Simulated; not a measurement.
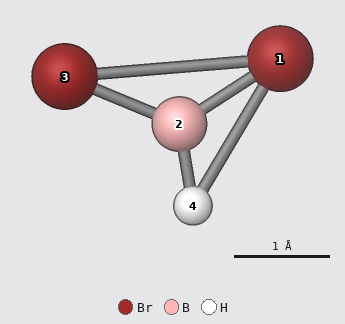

The structure (ball-and-stick view, seen on its broad side; atoms are numbered from 1 in the order of the input). Bond lengths as drawn: Br–Br 2.28 Å, Br–H 1.80 Å, B–Br 1.27 to 1.31 Å and B–H 0.87 Å.

**BHBr2: single-point calculation**

BHBr2, computed with RKS BLYP/def2-SVPD.

Some settings of this run were made unusual or wrong on purpose. The geometry was changed on purpose from one at this level: PBE0-D4/def2-TZVP. Figures and captions count atoms from 1; the log counts them from 0 in places.

The program's output:
```
Functional definition: BLYP
  name "BLYP"
  cite "Becke, Phys. Rev. A 38, 3098 (1988) doi:10.1103/PhysRevA.38.3098"
  cite "Lee, Yang & Parr, Phys. Rev. B 37, 785 (1988) doi:10.1103/PhysRevB.37.785"
  parameter beta = 0.0042
  parameter a = 0.04918
  parameter b = 0.132
  parameter c = 0.2533
  parameter d = 0.349
  exchange = b88_x(beta = beta)
  correlation = lyp_c(a = a, b = b, c = c, d = d)
625 factors; integrals over basis functions are off by at most 1.1e-1 eV
mean field evaluation 1: about -140730.8334 eV, gradient 7.5e1 eV
mean field evaluation 2: about -140698.7379 eV, gradient 1.3e2 eV
mean field evaluation 4: about -140743.6838 eV, gradient 6.5e0 eV
mean field evaluation 8: about -140743.7313 eV, gradient 4.9e-2 eV
mean field -140743.73126792 eV, -5172.2367245687 hartree, gradient 2.9e-5 eV, S^2 0.000000; 0 other end points of the search recorded, 0 dependent functions left out
the calculation of the forces begins
reference -140743.73155672 eV, -5172.2367351820 hartree; 38, 38 occupied and 72, 72 virtual orbitals, 625 factors
Total energy: -140743.73155672 eV, -5172.2367351820 hartree
Atom 0 at     0.414165     0.138641     1.148454 Å, force    24.523874     7.401290    64.848741 eV/Å
Atom 1 at    -0.075036     0.028052    -0.014428 Å, force   -32.097244     9.354839   -15.293052 eV/Å
Atom 2 at     0.548994    -0.502084    -1.036086 Å, force    24.778013   -22.740252   -47.170301 eV/Å
Atom 3 at    -0.895153     0.321805    -0.074933 Å, force   -17.204644     5.984123    -2.385388 eV/Å
Dipole moment:    -0.052236     0.020189     0.005725 e Å
```

This output came from the following input.

Input:
```yaml
crystal:
  periodic: [false, false, false]
  atoms:
    - {symbol: Br, position_ang: [0.414165, 0.138641, 1.148454]}
    - {symbol: B, position_ang: [-0.075036, 0.028052, -0.014428]}
    - {symbol: Br, position_ang: [0.548994, -0.502084, -1.036086]}
    - {symbol: H, position_ang: [-0.895153, 0.321805, -0.074933]}
basis:
  gaussian: {orbitals: def2-SVPD, fitting: {mean_field: def2-universal-jkfit}}
hamiltonian: {xc: {name: BLYP}}
output: {forces: true}
```

Run as:
```bash
dft run in.yaml --threads 4 --pin off --events-out ev --progress --plain --max-ram 10444MiB
```

What the run reported:

| quantity | value |
| --- | --- |
| outcome | converged |
| total energy | −140743.7316 eV |
| SCF solution under orbital rotations | stable |
| largest force (length of the vector) | 69.725 eV/Å |
| dipole moment | 0.27 D |
| hardware | 4 threads of Arm Neoverse V1, 23 GiB of memory available, shared host |
| wall time | 0.85 s (CPU time 3 s) |
| peak memory | 0.13 GiB |

Diagnosis:

This input holds a deliberate fault: squeeze. The run converged all the same; its numbers are those of the faulty input and shouldn't be used.
